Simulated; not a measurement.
# Polarisability and absorbance of two-dimensional GaS (model structure)

A sheet has no bulk dielectric constant, so the results for GaS (model structure) are given per area. The structure is a model built here, which may or may not match a known phase.

Program: an electronic-structure code. Level of theory: DFT, PBE, plane-wave PAW, default files, scalar-relativistic, independent-particle optical response without local fields. Results are calculated unless marked as measured.

## 1. The structure

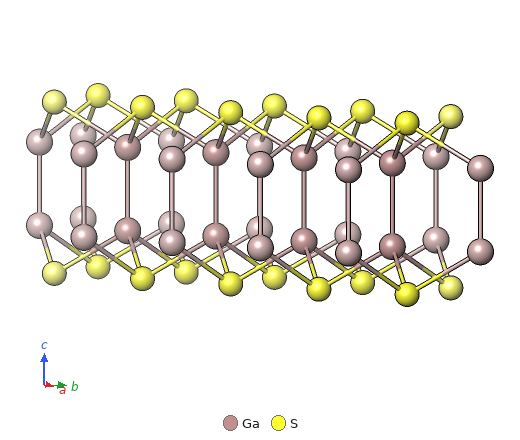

Start, viewed from the side, with the c axis up; gallium pink, sulfur yellow. 1×3×1 cells are drawn. Some periodic images of atoms are drawn too.

The cell holds 4 atoms: 2 Ga and 2 S. Cell: a = 6.120 Å, b = 3.533 Å, c = 32.819 Å, α = 90.0°, β = 90.0°, γ = 30.0°. All Se replaced by S in a single layer of GaSe. Vacuum lies along c. The height across the vacuum is the one that the program set for its solve, not the one typed.

## 2. Relaxation

Spectra hang on bond lengths, so the cell is first brought to its minimum.

This step: DFT, PBE, plane-wave PAW, default files, scalar-relativistic, relaxation.

The input, input.yaml:

```yaml
crystal:
  lattice:
    - [6.11977209, 0.0, 0.0]
    - [3.05988605, 1.76662603, 0.0]
    - [0.0, 0.0, 20.7757]
  atoms:
    - { symbol: Ga, position: [0.66666667, 0.0, 0.44718543] }
    - { symbol: Ga, position: [0.66666667, 0.0, 0.55281457] }
    - { symbol: S, position: [0.0, 0.0, 0.39147689] }
    - { symbol: S, position: [0.0, 0.0, 0.60852311] }
  periodic: [true, true, false]
kpoints:
  mp_grid: { grid: [15, 15, 1] }
scf:
  occupations: { method: fermi_dirac, width: 0.05 }
hamiltonian:
  xc: pbe
  pseudopotentials: { kind: paw }
output:
  forces: true
  stress: true
relax:
  f_tol: 0.02
  max_steps: 50
  cell: {}
```

On the command line:

```sh
$ dft run input.yaml --threads 4 --pin off --max-ram 8192MiB --backend cpu --events-out ev --progress --plain --runs-dir out
```

Numbers of over 12 decimals in the logs are rounded to 6 here.

Log:

```text
Warning: crystal.periodic: the lattice vector that does not repeat stood 0.000° off the slab's normal, 20.776 Å along it as the deck builds it. The run solves the slab on a vector along the normal, 32.819 Å long, with every atom where it was (on the deck's vector they left 16.27 Å outside them, and the widest stretch free of ions among them is 2.19 Å). A fractional position that the run reports is one of the run's ce [...]
crystal.periodic: the lattice vector that does not repeat stood 0.000° off the slab's normal, 20.776 Å along it as the deck builds it. The run solves the slab on a vector along the normal, 32.819 Å long, with every atom where it was (on the deck's vector they left 16.27 Å outside them, and the widest stretch free of ions among them is 2.19 Å). A fractional position that the run reports is one of the run's cell, which [...]
Engine: dft, aarch64-unknown-linux-gnu
Pseudopotentials: kind: paw
Pseudopotential: Ga, paw, valence charge 13, recommended cutoff 420 eV (normal), Ga.paw
Pseudopotential: S, paw, valence charge 6, recommended cutoff 420 eV (normal), S.paw
Functional definition: PBE
  parameter kappa = 0.804
  parameter beta = 0.066725
  exchange = pbe_x(kappa = kappa, mu = beta*pi^2/3)
  correlation = pbe_c(beta = beta)
Crystal: 4 atoms, lattice volume = 354.813 Å³
Basis set: ecut = 420 eV, 6859 PW (Γ), exchange–correlation on 90×48×450 points (8 copies of the dense FFT grid, shifted against one another)
Bands: 23, of which v1, the nominal top of the filled ones, is band 19 counted from 1 (18 counted from 0)
Symmetry: 12 space group operations
Space group: P-6m2 (ITA 187), of the structure as read, at distance tolerance 7.1e-5 Å
k-points: 27 of 225 (time reversal used)
Non-local potential: Ga, projectors of the file, l = 0: 2, l = 1: 2, l = 2: 3, l = 3: 1
Non-local potential: S, projectors of the file, l = 0: 2, l = 1: 2, l = 2: 2
PAW form: soft (Blöchl's): semilocal exchange-correlation on the pseudo side does not see the compensation charge
PAW one-centre angular grid: Ga, 590 points (default); XC on 64 Gauss nodes
PAW one-centre angular grid: S, 110 points (default); XC on 64 Gauss nodes
Initial density: superposition of atomic densities (neutral atoms: chi_scale 0, normalization atom), corrected by the library's trained network
Initial wavefunctions: pseudopotential atomic-orbital guess
Functional: x = pbe(κ = 0.804, μ = 0.219515), c = pbe(β = 0.066725)
SCF iter   1: F=—  HF=-9372.403775 eV  |F-HF|=—  |Δ(HF+E_count)|=         —  Δρ=1.03e-3  dr2=4.77e-3  ethr=1.77e-3  ⟨swp⟩=10.9  Hψ=4381  notcnv=0
preconditioner: auto → Resta (q_TF=auto, 1.880 Å⁻¹)  ε∞=1.7  [insulator: Δε(μ)=2.544 eV  Ē_g=14.265 eV  σ=0.050 eV  W_gap=1.00  n_scr=18 (ndim 8)  ℏωp=12.2 eV  f_vac=0.751  D(μ)=0.00/eV (n_scr^D=0)  ε∞_Penn≈1.7  vacuum switching on, ρ_ref=1.5e-2 e/Å³]
SCF iter   2: F=—  HF=-9372.403706 eV  |F-HF|=—  |Δ(HF+E_count)|=   6.90e-5  Δρ=4.63e-4  dr2=1.03e-3  ethr=1.26e-5  ⟨swp⟩=3.1  Hψ=1839  notcnv=0
SCF iter   3: F=—  HF=-9372.403962 eV  |F-HF|=—  |Δ(HF+E_count)|=   2.56e-4  Δρ=2.21e-4  dr2=4.01e-4  ethr=2.72e-6  ⟨swp⟩=3.1  Hψ=1021  notcnv=0
SCF iter   4: F=—  HF=-9372.404072 eV  |F-HF|=—  |Δ(HF+E_count)|=   1.10e-4  Δρ=5.19e-5  dr2=1.60e-5  ethr=1.05e-6  ⟨swp⟩=2.7  Hψ=925  notcnv=0
SCF iter   5: F=—  HF=-9372.404106 eV  |F-HF|=—  |Δ(HF+E_count)|=   3.43e-5  Δρ=1.97e-5  dr2=8.13e-7  ethr=4.21e-8  ⟨swp⟩=2.9  Hψ=1314  notcnv=0
SCF iter   6: F=-9372.404108 eV  HF=-9372.404108 eV  |F-HF|=1.09e-7  |Δ(HF+E_count)|=   1.54e-6  Δρ=6.81e-6  dr2=8.95e-8  ethr=2.63e-10  ⟨swp⟩=7.0  Hψ=3614  notcnv=0
SCF 1 converged in 6 iterations: F = -9372.404108 eV  dr2 = 8.95e-8
  greatest PAW one-centre occupation: 0.995 electrons in one spin orbital (limit 2), on the Ga atom at site 0 (counted from 0), in its partial waves of l = 2
relax step   1: F+E_penalty+E_count = -9372.40410774 eV  Δ(F+E_penalty+E_count) = +0.000e0 eV  max|allowed force component| = 3.049e0 eV/Å  Δτ_max = 0.0000 Å  P = +2.373 N/m  Ω = 354.813 Å³  fix = [c, alpha, beta]  reactions: c +0.000 N/m  (6 SCF iters, dr2 threshold 1.00e-7 eV, accepted)
Crystal: 4 atoms, lattice volume = 370.659 Å³
Basis set: ecut = 420 eV, 7141 PW (Γ), exchange–correlation on 90×48×450 points (8 copies of the dense FFT grid, shifted against one another)
Initial density: handed on by an earlier stage of this run
Initial wavefunctions: those handed on with the density
iter 1 solved again at ethr=5.28e-5 eV; its pass at ethr=3.10e-3 eV (dr2=2.00e-2 eV) is discarded
SCF iter   1: F=—  HF=-9372.746075 eV  |F-HF|=—  |Δ(HF+E_count)|=         —  Δρ=3.69e-3  dr2=2.08e-2  ethr=5.28e-5  ⟨swp⟩=2.3  Hψ=5224  notcnv=0
preconditioner: auto → Resta (q_TF=auto, 1.866 Å⁻¹)  ε∞=1.7  [insulator: Δε(μ)=2.504 eV  Ē_g=14.186 eV  σ=0.050 eV  W_gap=1.00  n_scr=18 (ndim 8)  ℏωp=11.9 eV  f_vac=0.750  D(μ)=0.00/eV (n_scr^D=0)  ε∞_Penn≈1.7  vacuum switching on, ρ_ref=1.5e-2 e/Å³]
SCF iter   2: F=—  HF=-9372.743921 eV  |F-HF|=—  |Δ(HF+E_count)|=   2.15e-3  Δρ=1.73e-3  dr2=4.38e-3  ethr=5.28e-5  ⟨swp⟩=2.7  Hψ=1077  notcnv=0
SCF iter   3: F=—  HF=-9372.744462 eV  |F-HF|=—  |Δ(HF+E_count)|=   5.41e-4  Δρ=5.06e-4  dr2=2.39e-3  ethr=1.15e-5  ⟨swp⟩=3.7  Hψ=1317  notcnv=0
SCF iter   4: F=—  HF=-9372.744105 eV  |F-HF|=—  |Δ(HF+E_count)|=   3.57e-4  Δρ=1.12e-4  dr2=7.09e-5  ethr=6.29e-6  ⟨swp⟩=2.2  Hψ=785  notcnv=0
SCF iter   5: F=—  HF=-9372.744156 eV  |F-HF|=—  |Δ(HF+E_count)|=   5.15e-5  Δρ=5.96e-5  dr2=7.99e-6  ethr=1.87e-7  ⟨swp⟩=3.3  Hψ=1374  notcnv=0
SCF iter   6: F=—  HF=-9372.744161 eV  |F-HF|=—  |Δ(HF+E_count)|=   5.41e-6  Δρ=1.27e-5  dr2=5.19e-7  ethr=2.10e-8  ⟨swp⟩=2.2  Hψ=1187  notcnv=0
SCF iter   7: F=-9372.744162 eV  HF=-9372.744162 eV  |F-HF|=3.61e-8  |Δ(HF+E_count)|=   1.10e-7  Δρ=3.09e-6  dr2=2.97e-8  ethr=1.05e-9  ⟨swp⟩=6.0  Hψ=3262  notcnv=0
SCF 2 converged in 7 iterations: F = -9372.744162 eV  dr2 = 2.97e-8
relax step   2: F+E_penalty+E_count = -9372.74416162 eV  Δ(F+E_penalty+E_count) = -3.401e-1 eV  max|allowed force component| = 8.108e-1 eV/Å  Δτ_max = 0.0809 Å  P = +0.633 N/m  Ω = 370.659 Å³  energy of the carried Pulay correction = -7.495e-4 eV  fix = [c, alpha, beta]  reactions: c +0.000 N/m  (7 SCF iters, dr2 threshold 4.00e-7 eV, accepted)
Crystal: 4 atoms, lattice volume = 373.327 Å³
Basis set: ecut = 420 eV, 7177 PW (Γ), exchange–correlation on 90×48×450 points (8 copies of the dense FFT grid, shifted against one another)
iter 1 solved again at ethr=2.02e-5 eV; its pass at ethr=3.10e-3 eV (dr2=7.67e-3 eV) is discarded
SCF iter   1: F=—  HF=-9372.788521 eV  |F-HF|=—  |Δ(HF+E_count)|=         —  Δρ=1.88e-3  dr2=7.38e-3  ethr=2.02e-5  ⟨swp⟩=2.2  Hψ=4960  notcnv=0
preconditioner: auto → Resta (q_TF=auto, 1.864 Å⁻¹)  ε∞=1.7  [insulator: Δε(μ)=2.450 eV  Ē_g=14.072 eV  σ=0.050 eV  W_gap=1.00  n_scr=18 (ndim 8)  ℏωp=11.8 eV  f_vac=0.747  D(μ)=0.00/eV (n_scr^D=0)  ε∞_Penn≈1.7  vacuum switching on, ρ_ref=1.4e-2 e/Å³]
SCF iter   2: F=—  HF=-9372.788127 eV  |F-HF|=—  |Δ(HF+E_count)|=   3.94e-4  Δρ=8.77e-4  dr2=1.78e-3  ethr=1.94e-5  ⟨swp⟩=2.3  Hψ=989  notcnv=0
SCF iter   3: F=—  HF=-9372.788166 eV  |F-HF|=—  |Δ(HF+E_count)|=   3.85e-5  Δρ=4.59e-4  dr2=5.72e-4  ethr=4.68e-6  ⟨swp⟩=3.4  Hψ=1129  notcnv=0
SCF iter   4: F=—  HF=-9372.788189 eV  |F-HF|=—  |Δ(HF+E_count)|=   2.35e-5  Δρ=6.71e-5  dr2=1.57e-5  ethr=1.51e-6  ⟨swp⟩=3.0  Hψ=1184  notcnv=0
SCF iter   5: F=—  HF=-9372.788267 eV  |F-HF|=—  |Δ(HF+E_count)|=   7.80e-5  Δρ=3.21e-5  dr2=2.38e-6  ethr=4.13e-8  ⟨swp⟩=3.0  Hψ=1495  notcnv=0
SCF iter   6: F=-9372.788268 eV  HF=-9372.788268 eV  |F-HF|=1.42e-7  |Δ(HF+E_count)|=   3.52e-7  Δρ=7.89e-6  dr2=1.74e-7  ethr=1.05e-9  ⟨swp⟩=6.3  Hψ=3265  notcnv=0
SCF 3 converged in 6 iterations: F = -9372.788268 eV  dr2 = 1.74e-7
  greatest PAW one-centre occupation: 0.995 electrons in one spin orbital (limit 2), on the Ga atom at site 1 (counted from 0), in its partial waves of l = 2
relax step   3: F+E_penalty+E_count = -9372.78826794 eV  Δ(F+E_penalty+E_count) = -4.411e-2 eV  max|allowed force component| = 3.136e-1 eV/Å  Δτ_max = 0.0425 Å  P = +0.016 N/m  Ω = 373.327 Å³  energy of the carried Pulay correction = -8.726e-4 eV  fix = [c, alpha, beta]  reactions: c +0.000 N/m  (6 SCF iters, dr2 threshold 4.00e-7 eV, accepted)
[...]
relax step   4: F+E_penalty+E_count = -9372.79329377 eV  Δ(F+E_penalty+E_count) = -5.026e-3 eV  max|allowed force component| = 1.260e-1 eV/Å  Δτ_max = 0.0271 Å  P = +0.116 N/m  Ω = 374.352 Å³  energy of the carried Pulay correction = -9.196e-4 eV  fix = [c, alpha, beta]  reactions: c +0.000 N/m  (6 SCF iters, dr2 threshold 4.00e-7 eV, accepted)
[...]
relax step   5: F+E_penalty+E_count = -9372.79410164 eV  Δ(F+E_penalty+E_count) = -8.079e-4 eV  max|allowed force component| = 1.139e-3 eV/Å  Δτ_max = 0.0065 Å  P = -0.001 N/m  Ω = 374.286 Å³  energy of the carried Pulay correction = -9.166e-4 eV  fix = [c, alpha, beta]  reactions: c -0.000 N/m  (4 SCF iters, dr2 threshold 4.00e-7 eV, accepted)
Basis set: ecut = 420 eV, 7189 PW (Γ), exchange–correlation on 90×50×450 points (8 copies of the dense FFT grid, shifted against one another)
Initial wavefunctions: pseudopotential atomic-orbital guess (no wavefunctions were taken with the density)
iter 1 solved again at ethr=1.19e-7 eV; its pass at ethr=3.10e-3 eV (dr2=4.53e-5 eV) is discarded
SCF iter   1: F=—  HF=-9372.784320 eV  |F-HF|=—  |Δ(HF+E_count)|=         —  Δρ=2.82e-4  dr2=8.06e-6  ethr=1.19e-7  ⟨swp⟩=5.4  Hψ=7067  notcnv=0
preconditioner: auto → Resta (q_TF=auto, 1.863 Å⁻¹)  ε∞=1.7  [insulator: Δε(μ)=2.368 eV  Ē_g=14.043 eV  σ=0.050 eV  W_gap=1.00  n_scr=18 (ndim 8)  ℏωp=11.8 eV  f_vac=0.746  D(μ)=0.00/eV (n_scr^D=0)  ε∞_Penn≈1.7  vacuum switching on, ρ_ref=1.4e-2 e/Å³]
SCF iter   2: F=—  HF=-9372.791465 eV  |F-HF|=—  |Δ(HF+E_count)|=   7.15e-3  Δρ=1.42e-4  dr2=3.07e-6  ethr=2.12e-8  ⟨swp⟩=3.5  Hψ=1386  notcnv=0
SCF iter   3: F=—  HF=-9372.794600 eV  |F-HF|=—  |Δ(HF+E_count)|=   3.13e-3  Δρ=3.88e-5  dr2=1.96e-6  ethr=8.07e-9  ⟨swp⟩=3.8  Hψ=1465  notcnv=0
SCF iter   4: F=—  HF=-9372.795005 eV  |F-HF|=—  |Δ(HF+E_count)|=   4.05e-4  Δρ=6.22e-6  dr2=1.85e-8  ethr=5.15e-9  ⟨swp⟩=3.4  Hψ=1265  notcnv=0
SCF iter   5: F=—  HF=-9372.795031 eV  |F-HF|=—  |Δ(HF+E_count)|=   2.63e-5  Δρ=7.13e-7  dr2=1.52e-9  ethr=4.88e-11  ⟨swp⟩=3.7  Hψ=1491  notcnv=0
SCF iter   6: F=—  HF=-9372.795031 eV  |F-HF|=—  |Δ(HF+E_count)|=   5.21e-7  Δρ=1.77e-7  dr2=1.15e-10  ethr=4.01e-12  ⟨swp⟩=2.7  Hψ=1186  notcnv=0
SCF iter   7: F=—  HF=-9372.795031 eV  |F-HF|=—  |Δ(HF+E_count)|=   1.13e-8  Δρ=6.35e-8  dr2=3.07e-11  ethr=1.00e-12  ⟨swp⟩=9.4  Hψ=4517  notcnv=0
SCF iter   8: F=-9372.795031 eV  HF=-9372.795031 eV  |F-HF|=2.91e-10  |Δ(HF+E_count)|=   1.92e-8  Δρ=2.09e-8  dr2=1.90e-12  ethr=1.00e-12  ⟨swp⟩=7.9  Hψ=3552  notcnv=0
SCF 6 converged in 8 iterations: F = -9372.795031 eV  dr2 = 1.90e-12
relax step   6: F+E_penalty+E_count = -9372.79503136 eV  Δ(F+E_penalty+E_count) = -9.297e-4 eV  max|allowed force component| = 8.693e-4 eV/Å  Δτ_max = 0.0000 Å  P = +0.001 N/m  Ω = 374.286 Å³  fix = [c, alpha, beta]  reactions: c +0.000 N/m  stress off target by 5.43e-4 N/m on what of the cell is left free  SCF on the basis re-selected at this cell (its energy is not comparable with the rows above)  (8 SCF iters)
basis re-selected at this cell: Δ(F+E_penalty+E_count) = -9.297e-4 eV, ΔP = +0.001 N/m vs the last step (what re-selecting the basis moved, of the pressure what is left beyond the Pulay correction that the steps carried, after the strain that the cell walked since its last selection, with what the two solves' SCF thresholds leave and, on support functions, any second-order correction that the steps lacked; it is no measure of the basis error at this ecutwfc). The dense FFT grid was sized anew with the basis: this SCF ran on 45×25×225 points, the steps before it on 45×24×225, so part of this shift can come from that change (see relax.cell in the input reference). [rest of the remark cut]
SCF converged after 8 iterations
Free energy (F): -9372.795031 eV
Harris-Foulkes:  -9372.795031 eV  (|F-HF|=2.91e-10)
Internal energy: -9372.795031 eV  (E = F + TS)
E sigma→0 (E₀):  -9372.795031 eV
Fermi energy:    -4.977546 eV
--- Per-component energies (eV) ---
  E_band       = -608.718897
  E_kinetic    = 442.651933
  E_local      = -75668.954478  (includes V_loc(G=0)·N_el)
  E_nonlocal   = 907.638610
  E_hartree    = 37416.649581
  E_xc         = -330.952129
  E_vxc        = -288.879790  (∫ρ·V_xc dr)
  E_paw        = -5179.513769  (= ΣΔE_a)
  E_vpaw       = -834.473908  (= ΣTr[D̂ρ^β])
  E_aug_tail   = -0.000205  (compensation charges beyond the density's cutoff)
  E_ewald      = 33039.685427
  E_smearing   = -0.000000  (= −TS)
  E_closure    = -0.000000  (closes the sum)
  Σ components = -9372.795031   (vs F -9372.795031, Δ=0.00e0)
--- Forces (eV/Å), atoms counted from 1 ---
  atom   1  Ga     0.00000000     0.00000000    -0.00086933
  atom   2  Ga     0.00000000     0.00000000     0.00086933
  atom   3  S     -0.00000000     0.00000000     0.00024914
  atom   4  S     -0.00000000     0.00000000    -0.00024914
  max |Σ_I F_I| component: 3.70e-17 eV/Å
--- 2D stress c σ (N/m, compression-positive) ---
        0.000543      -0.000000       0.000000
       -0.000000       0.000543       0.000000
        0.000000       0.000000       0.000000
  P = ½ c Tr σ = 0.0005 N/m
--- Relaxed structure (5 steps of the walk, 5 accepted, 1 SCFs on fresh bases) ---
  F+E_penalty+E_count = -9372.79503136 eV   max|allowed force component| = 8.693e-4 eV/Å   (the final SCF, on the basis selected at the relaxed cell)
  cell:  # Å, volume = 374.2858 Å³
    - [6.285461, -8.89472430626819e-9, 0.0]
    - [3.142731, 1.814456, 0.0]
    - [0.0, 0.0, 32.818574305708]
  atoms:
    - { symbol: Ga, position: [0.666667, 0.0, 0.278874] }
    - { symbol: Ga, position: [0.666667, 0.0, 0.354173] }
    - { symbol: S, position: [0, 0, 0.245862] }
    - { symbol: S, position: [0, 0, 0.387185] }
```

It took 25 s on 4 threads of Arm Neoverse V2, shared host; peak memory 0.76 GiB; 97 s of CPU time.

With the open boundary the program solves in a cell lengthened to 32.8 Å along the normal; volumes below are of that cell.

The steps of the relaxation:

| step | energy less that of the first step (eV) | largest force component (eV/Å) | volume (Å³) |
| --- | --- | --- | --- |
| 1 | 0.0000 | 3.0486 | 354.81 |
| 2 | -0.3401 | 0.8108 | 370.66 |
| 3 | -0.3842 | 0.3136 | 373.33 |
| 4 | -0.3892 | 0.1260 | 374.35 |
| 5 | -0.3900 | 0.0011 | 374.29 |
| 6* | -0.3909 | 0.0009 | 374.29 |

Relaxation steps marked * repeat the geometry before them on a plane-wave basis chosen anew for their cell, so energy and pressure can jump there.

The run keeps the 12 symmetry operations that it works with, so distortions that break them were not tested.

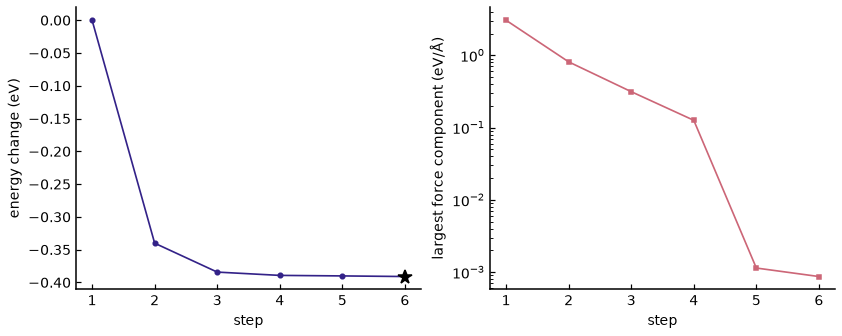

Energy and largest force along the relaxation. Stars mark steps on a basis chosen anew.

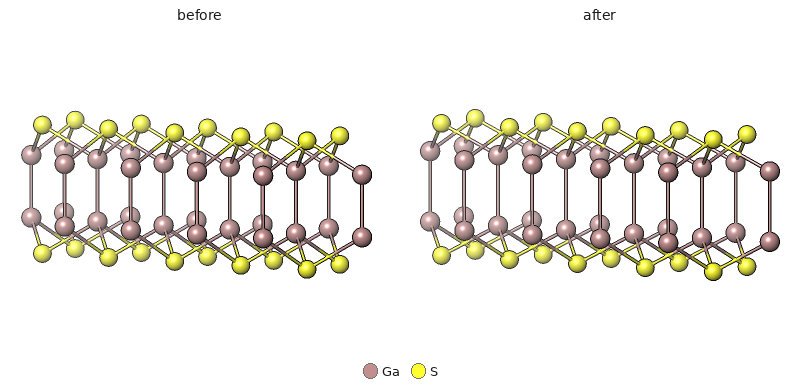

Before and after, at one scale.

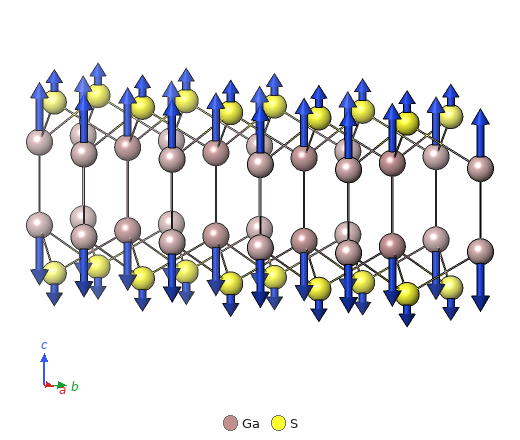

Displacements in the relaxation, exaggerated, measured against the changing cell; the longest in the cell stands for 0.14 Å. 1×3×1 cells are drawn. Some periodic images of atoms are drawn too.

| cell as run | before | after | change |
| --- | --- | --- | --- |
| a (Å) | 6.120 | 6.285 | +2.7 % |
| b (Å) | 3.533 | 3.629 | +2.7 % |

The atoms that moved most (Å, along periodic axes as changes of fractional coordinates times the final cell, across vacuum about the mean position):

| atom | dx | dy | dz | length |
| --- | --- | --- | --- | --- |
| Ga1 | 0.000 | 0.000 | -0.138 | 0.138 |
| Ga2 | 0.000 | 0.000 | 0.138 | 0.138 |
| S4 | 0.000 | 0.000 | 0.064 | 0.064 |
| S3 | 0.000 | 0.000 | -0.064 | 0.064 |

The relaxed structure:

```xyz
4
Lattice="6.2855 0.0000 0.0000 3.1427 1.8145 0.0000 0.0000 0.0000 32.8186" Properties=species:S:1:pos:R:3
Ga    4.1903    0.0000    9.1522
Ga    4.1903    0.0000   11.6235
S     0.0000    0.0000    8.0688
S     0.0000    0.0000   12.7069
```

The relaxation ends with a largest force component of 8.7e-4 eV/Å.

(Continued in part 2 of 2.)

[Logs are printed without paths, hosts, clocks, repeated set-up lines and the standing remarks that a program may print on its own settings, such as how far it seeks lower states.]

[Hosts, paths, dates, database ids (printed as entryN), source tags and the programs' standing remarks are cut or masked in the printed files.]
